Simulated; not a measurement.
ZnSe: single-point calculation

System: ZnSe (P2, 8 atoms in the cell).
Method: DFT PBE+D3(BJ), scalar-relativistic, plane waves, PAW, PAW set soft_1, no spin polarisation.

The structure derives from a Materials Project entry. Figures and captions count atoms from 1; the log counts them from 0 in places.

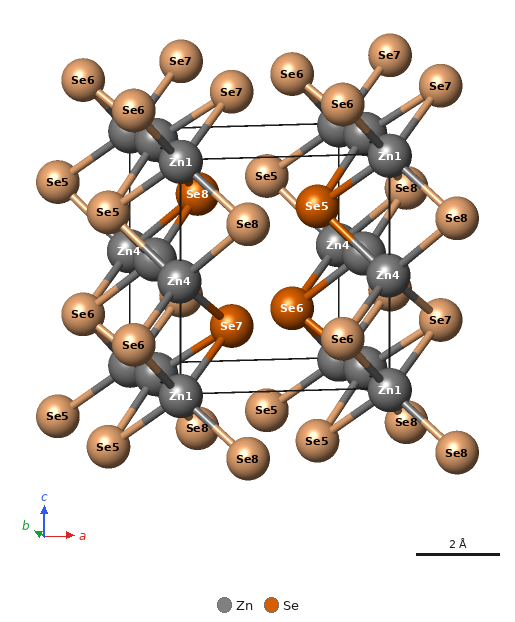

*The input geometry (ball-and-stick view of the cell of the calculation, seen slightly off an axis; neighbours outside the cell are drawn fainter; atoms are numbered from 1 in the order of the input). An atom can appear more than once, as a periodic image.*

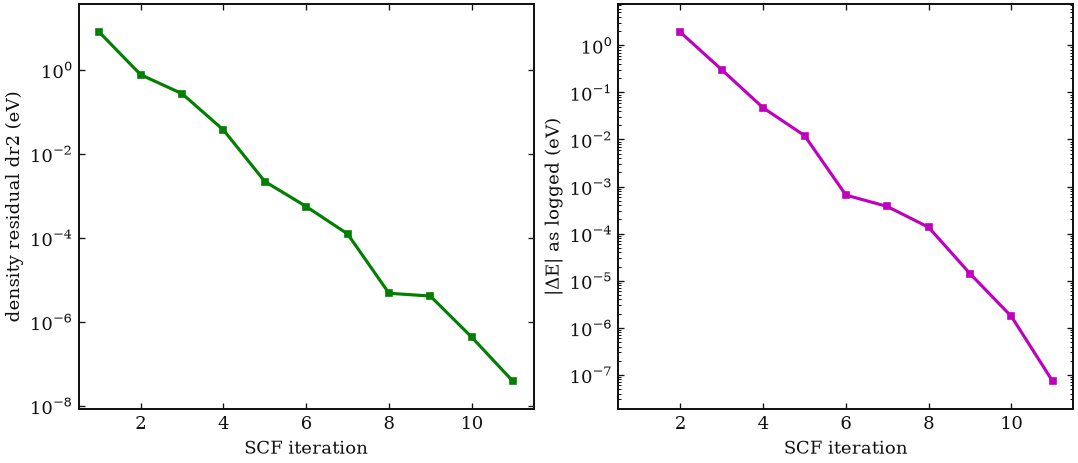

*Convergence of the self-consistent field: density residual dr2 and size of the energy change against the SCF iteration.*

The residual falls at every step.

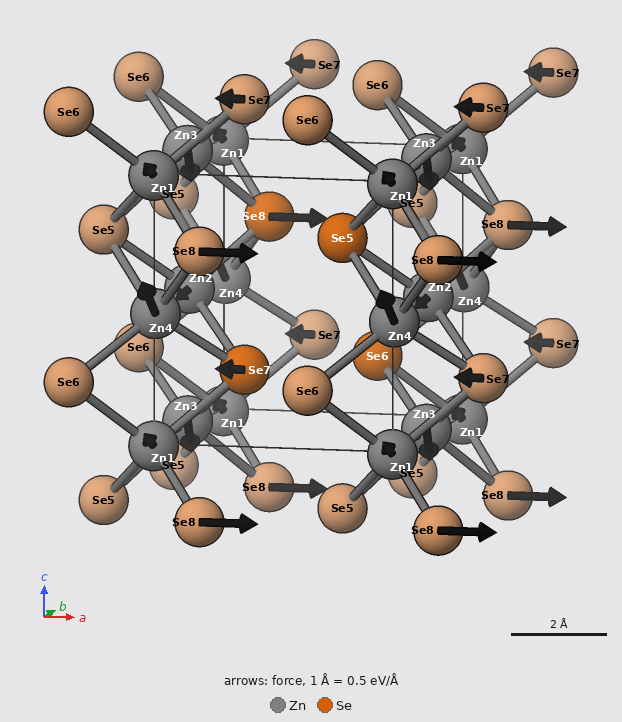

*Forces on the atoms as black arrows (ball-and-stick view of the cell of the calculation, seen slightly off an axis; neighbours outside the cell are drawn fainter; atoms are numbered from 1 in the order of the input); the smallest are left out.*

The largest act on Se8 (0.65 eV/Å); Zn3, Zn4 (0.53 eV/Å); Se7 (0.33 eV/Å); Zn1, Zn2 (0.20 eV/Å). The geometry is not a stationary point of this energy.

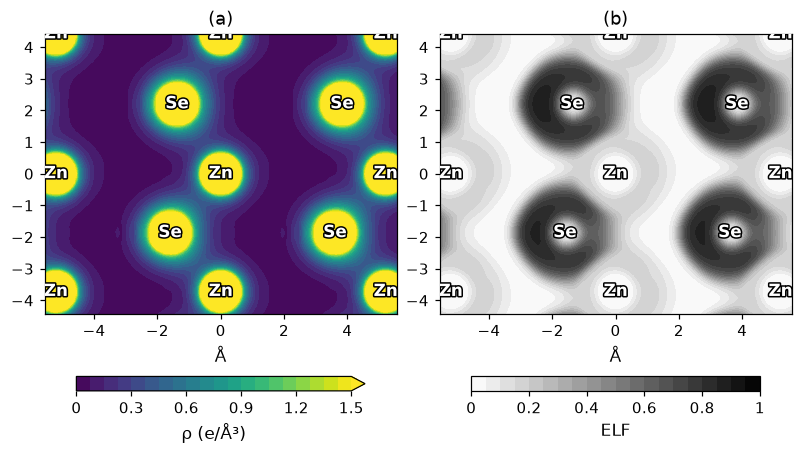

*(a) valence pseudo-density; (b) ELF on the (101) plane of the conventional cell.*

Zn–Se (2.45 Å): the density is about 0.46 e/Å³ at the midpoint; the ELF is about 0.55 at the midpoint. Zn–Se (2.60 Å): the density is about 0.36 e/Å³ at the midpoint; the ELF is about 0.50 at the midpoint. The density dies away to nearly zero in the voids. The fields are those of the smooth PAW valence density.

The input that produced these results follows, with the program's output.

The input
```yaml
crystal:
  lattice:
    - [0.0, 0.0, -5.2092370909]
    - [4.0689269236, 4.0689269236, 0.0]
    - [4.0689269236, -4.0689269236, 0.0]
  atoms:
    - { symbol: Zn, position: [0.0, -0.0061940898, -0.0080664529] }
    - { symbol: Zn, position: [0.0, 0.5061940898, 0.5080664529] }
    - { symbol: Zn, position: [0.0, 0.4796192598, 0.0222531033] }
    - { symbol: Zn, position: [0.0, 0.0203807402, 0.4777468967] }
    - { symbol: Se, position: [0.7158531487, 0.25, 0.75] }
    - { symbol: Se, position: [0.7158531487, 0.75, 0.25] }
    - { symbol: Se, position: [0.3053399738, 0.25, 0.25] }
    - { symbol: Se, position: [0.2629537288, 0.75, 0.75] }
basis:
  ecutwfc: 520.0
kpoints:
  mp_grid: { grid: [6, 6, 6] }
hamiltonian:
  xc: pbe
  pseudopotentials: { kind: paw, paw: { folder: soft_1 } }
  dispersion: d3bj
scf:
  occupations: { method: gaussian, width: 0.05 }
output:
  forces: true
  stress: true
  eigenvalues: true
  write_density: true
  write_potential: true
  elf: true
  volumetric_format: npy
```

Command:
```bash
dft run input.yaml --threads 4 --pin off --max-ram 8192MiB --backend cpu --events-out ev --progress --plain --runs-dir out
```

Log
```
Engine: dft, x86_64-unknown-linux-gnu
Pseudopotentials: kind: paw
Pseudopotential: Zn, paw, valence charge 12, recommended cutoff 420 eV (normal), [file]
Pseudopotential: Se, paw, valence charge 16, recommended cutoff 420 eV (normal), [file]
Functional definition: PBE
  parameter kappa = 0.804
  parameter beta = 0.06672455060314922
  exchange = pbe_x(kappa = kappa, mu = beta*pi^2/3)
  correlation = pbe_c(beta = beta)
Crystal: 8 atoms, lattice volume = 172.490 Å³
Basis set: ecut = 520 eV, 4639 PW (Γ), exchange–correlation on 80×90×90 points (8 copies of the dense FFT grid, shifted against one another)
Bands: 68, of which v1, the nominal top of the filled ones, is band 56 counted from 1 (55 counted from 0)
Symmetry: 2 space group operations
Space group: P2 (ITA 3), of the structure as read, at distance tolerance 5.6e-5 Å
k-points: 80 of 216 (time reversal used)
Non-local potential: Zn, projectors of the file, l = 0: 2, l = 1: 2, l = 2: 3, l = 3: 1
Non-local potential: Se, projectors of the file, l = 0: 2, l = 1: 2, l = 2: 3, l = 3: 1
PAW form: soft (Blöchl's): semilocal exchange-correlation on the pseudo side does not see the compensation charge
PAW one-centre angular grid: Zn, 590 points (default); XC on 64 Gauss nodes
PAW one-centre angular grid: Se, 590 points (default); XC on 64 Gauss nodes
Initial density: superposition of atomic densities (chi_scale 0.1, normalization cell, long waves kept (reshape's long-wave potential 0.08 eV rms))
Initial wavefunctions: pseudopotential atomic-orbital guess
Functional: x = pbe(κ = 0.804, μ = 0.2195149727645171), c = pbe(β = 0.06672455060314922)
SCF iter   1: F=—  HF=-35161.482887 eV  |F-HF|=—  |Δ(HF+E_count)|=         —  Δρ=6.71e-2  dr2=7.81e0  ethr=3.10e-3  ⟨swp⟩=6.8  Hψ=23122  notcnv=0  defer=29
preconditioner: auto → Resta (q_TF=auto, 2.539 Å⁻¹)  ε∞=5.0  [insulator: Δε(μ)=0.861 eV  Ē_g=11.997 eV  σ=0.050 eV  W_gap=1.00  n_scr=48 (ndim 8)  ℏωp=24.0 eV  f_vac=0.032  D(μ)=0.00/eV (n_scr^D=0)  ε∞_Penn≈5.0]
SCF iter   2: F=—  HF=-35159.594559 eV  |F-HF|=—  |Δ(HF+E_count)|=    1.89e0  Δρ=1.79e-2  dr2=7.59e-1  ethr=3.10e-3  ⟨swp⟩=3.0  Hψ=9769  notcnv=0  defer=491
SCF iter   3: F=—  HF=-35159.292398 eV  |F-HF|=—  |Δ(HF+E_count)|=   3.02e-1  Δρ=1.31e-2  dr2=2.69e-1  ethr=6.78e-4  ⟨swp⟩=2.0  Hψ=8668  notcnv=0  defer=491
SCF iter   4: F=—  HF=-35159.245502 eV  |F-HF|=—  |Δ(HF+E_count)|=   4.69e-2  Δρ=5.56e-3  dr2=3.67e-2  ethr=2.41e-4  ⟨swp⟩=2.8  Hψ=8782  notcnv=0  defer=491
SCF iter   5: F=—  HF=-35159.257581 eV  |F-HF|=—  |Δ(HF+E_count)|=   1.21e-2  Δρ=1.15e-3  dr2=2.18e-3  ethr=3.28e-5  ⟨swp⟩=2.0  Hψ=8744  notcnv=0  defer=491
SCF iter   6: F=—  HF=-35159.256922 eV  |F-HF|=—  |Δ(HF+E_count)|=   6.58e-4  Δρ=6.49e-4  dr2=5.53e-4  ethr=1.94e-6  ⟨swp⟩=2.0  Hψ=9429  notcnv=0  defer=491
SCF iter   7: F=—  HF=-35159.257299 eV  |F-HF|=—  |Δ(HF+E_count)|=   3.77e-4  Δρ=2.57e-4  dr2=1.23e-4  ethr=4.93e-7  ⟨swp⟩=2.0  Hψ=9429  notcnv=0  defer=491
SCF iter   8: F=—  HF=-35159.257435 eV  |F-HF|=—  |Δ(HF+E_count)|=   1.36e-4  Δρ=5.66e-5  dr2=4.76e-6  ethr=1.09e-7  ⟨swp⟩=2.0  Hψ=7829  notcnv=0  defer=491
SCF iter   9: F=—  HF=-35159.257421 eV  |F-HF|=—  |Δ(HF+E_count)|=   1.41e-5  Δρ=6.81e-5  dr2=4.09e-6  ethr=4.25e-9  ⟨swp⟩=2.0  Hψ=9429  notcnv=0  defer=491
SCF iter  10: F=—  HF=-35159.257419 eV  |F-HF|=—  |Δ(HF+E_count)|=   1.74e-6  Δρ=2.06e-5  dr2=4.28e-7  ethr=3.65e-9  ⟨swp⟩=2.0  Hψ=9429  notcnv=0  defer=491
SCF iter  11: F=-35159.257419 eV  HF=-35159.257419 eV  |F-HF|=2.87e-9  |Δ(HF+E_count)|=   7.24e-8  Δρ=4.02e-6  dr2=3.78e-8  ethr=8.93e-11  ⟨swp⟩=15.8  Hψ=53768  notcnv=0
SCF 1 converged in 11 iterations: F = -35159.257419 eV  dr2 = 3.78e-8
  greatest PAW one-centre occupation: 1.000 electrons in one spin orbital (limit 2), on the Se atom at site 6 (counted from 0), in its partial waves of l = 2
SCF converged after 11 iterations
Free energy (F): -35159.257419 eV
Harris-Foulkes:  -35159.257419 eV  (|F-HF|=2.87e-9)
Internal energy: -35159.257419 eV  (E = F + TS)
E sigma→0 (E₀):  -35159.257419 eV
Fermi energy:    8.095517 eV
--- Per-component energies (eV) ---
  E_band       = -1490.502604
  E_kinetic    = 1030.742142
  E_local      = -19159.074015  (includes V_loc(G=0)·N_el)
  E_nonlocal   = 1869.979947
  E_hartree    = 8886.928068
  E_xc         = -653.901665
  E_vxc        = -565.307610  (∫ρ·V_xc dr)
  E_paw        = -16115.536386  (= ΣΔE_a)
  E_vpaw       = -2440.692193  (= ΣTr[D̂ρ^β])
  E_aug_tail   = 0.000358  (compensation charges beyond the density's cutoff)
  E_ewald      = -11015.692821
  E_disp       = -2.703047  (pairwise vdW)
  E_smearing   = -0.000000  (= −TS)
  E_closure    = 0.000000  (closes the sum)
  Σ components = -35159.257419   (vs F -35159.257419, Δ=0.00e0)
--- Forces (eV/Å), atoms counted from 1 ---
  atom   1  Zn     0.15345352    -0.02050278     0.13137646
  atom   2  Zn    -0.15345352     0.02050278     0.13137646
  atom   3  Zn    -0.02047916     0.52991263     0.05287541
  atom   4  Zn     0.02047916    -0.52991263     0.05287541
  atom   5  Se     0.00000000     0.00000000    -0.02494918
  atom   6  Se     0.00000000     0.00000000    -0.02624252
  atom   7  Se     0.00000000     0.00000000     0.32936167
  atom   8  Se    -0.00000000     0.00000000    -0.64665928
  max |Σ_I F_I| component: 1.44e-5 eV/Å
--- Stress (GPa, compression-positive) ---
        0.518192       0.013410      -0.000000
        0.013410       0.167809      -0.000000
       -0.000000      -0.000000       0.299219
  P = ⅓ Tr σ = 0.3284 GPa (3.284 kbar)
--- Band table (eV; the first three rows and the last of 80) ---
  k-point 0: bands = ["-39.7918", "-39.7915", "-39.7798", "-39.7602", "-39.7581", "-39.6823", "-39.6822", "-39.6811", "-39.6810", "-39.6660", "-39.6656", "-39.6527", "-39.6525", "-39.6467", "-39.6466", "-39.5416", "-39.5356", "-39.5276", "-39.5125", "-39.5090", "-6.2218", "-5.0429", "-5.0153", "-4.8311", "0.1333", "0.1510", "0.1918", "0.2613", "0.3352", "0.3537", "0.4834", "0.6254", "0.6322", "0.6744", "0.7054", "0.7146", "0.7241", "0.7711", "0.7790", "0.8597", "0.8675", "0.8758", "0.9376", "1.1642", "2.5509", "2.6113", "2.8485", "4.5734", "4.6238", "4.9415", "4.9652", "5.3981", "5.4031", "7.0835", "7.3331", "7.3384", "8.8526", "8.8976", "9.8187", "10.0758", "10.2927", "10.3324", "10.3922", "12.8232", "12.8264", "13.3479", "17.4672", "17.5958"]
  k-point 1: bands = ["-39.7918", "-39.7915", "-39.7798", "-39.7602", "-39.7581", "-39.6823", "-39.6822", "-39.6811", "-39.6810", "-39.6659", "-39.6656", "-39.6527", "-39.6525", "-39.6467", "-39.6466", "-39.5416", "-39.5356", "-39.5276", "-39.5125", "-39.5090", "-6.1553", "-5.1278", "-5.0137", "-4.8434", "0.1428", "0.2069", "0.2262", "0.2716", "0.3509", "0.3742", "0.4654", "0.5878", "0.6001", "0.6364", "0.7034", "0.7560", "0.7614", "0.7943", "0.8003", "0.8375", "0.8627", "0.8683", "0.9216", "1.1159", "2.6214", "2.6854", "2.9154", "4.2984", "4.5091", "4.8699", "4.9161", "5.3728", "5.5102", "6.7412", "6.9535", "7.1745", "9.3607", "9.4447", "10.0873", "10.3383", "10.3847", "10.6408", "10.7996", "12.6945", "13.1092", "13.5522", "16.0016", "16.5108"]
  k-point 2: bands = ["-39.7918", "-39.7915", "-39.7798", "-39.7602", "-39.7581", "-39.6823", "-39.6822", "-39.6811", "-39.6810", "-39.6659", "-39.6657", "-39.6527", "-39.6525", "-39.6467", "-39.6466", "-39.5416", "-39.5356", "-39.5276", "-39.5125", "-39.5090", "-5.9666", "-5.3742", "-4.9794", "-4.8762", "0.1518", "0.2267", "0.3335", "0.3840", "0.4196", "0.4401", "0.4532", "0.4990", "0.5604", "0.6304", "0.7272", "0.7479", "0.7515", "0.7919", "0.7956", "0.8362", "0.8598", "0.8805", "0.8864", "0.9899", "2.7820", "2.8461", "3.1245", "3.7166", "4.3702", "4.6724", "4.8044", "5.5506", "5.7606", "5.9263", "6.5704", "6.7741", "10.1429", "10.2387", "10.7059", "10.7766", "11.1120", "11.5431", "11.7213", "12.6260", "13.6018", "14.1042", "14.2171", "14.7788"]
  k-point 79: bands = ["-39.7918", "-39.7915", "-39.7798", "-39.7602", "-39.7581", "-39.6823", "-39.6822", "-39.6811", "-39.6810", "-39.6658", "-39.6658", "-39.6527", "-39.6525", "-39.6467", "-39.6466", "-39.5416", "-39.5356", "-39.5276", "-39.5125", "-39.5090", "-5.3382", "-5.2652", "-5.2630", "-5.2326", "0.4289", "0.4621", "0.4632", "0.5092", "0.5351", "0.5485", "0.5555", "0.6215", "0.6325", "0.6461", "0.6932", "0.7004", "0.7144", "0.7320", "0.7328", "0.7351", "0.7613", "0.8000", "0.8038", "0.8099", "1.5393", "1.8587", "1.8730", "2.1524", "6.1735", "6.2217", "6.2803", "6.3831", "6.5113", "6.7395", "6.7464", "6.8796", "9.4081", "9.5369", "9.5647", "9.6836", "12.6572", "12.6907", "12.9237", "12.9873", "13.0364", "13.5254", "13.7223", "13.9823"]
```

Key numbers

| quantity | value |
| --- | --- |
| outcome | converged |
| space group (tolerance 0.01 Å) | P2 (3) |
| electrons treated | 112 |
| free energy | −35159.2574 eV |
| Fermi energy | 8.096 eV |
| gap on the k-point mesh | 1.51 eV |
| pressure | 0.33 GPa |
| largest force (length of the vector) | 0.647 eV/Å |
| hardware | 4 threads of Intel Xeon @ 2.90GHz (Ice Lake), 12 GiB of memory available, shared host |
| wall time | 51 s (CPU time 3.3 min) |
| peak memory | 1.3 GiB |
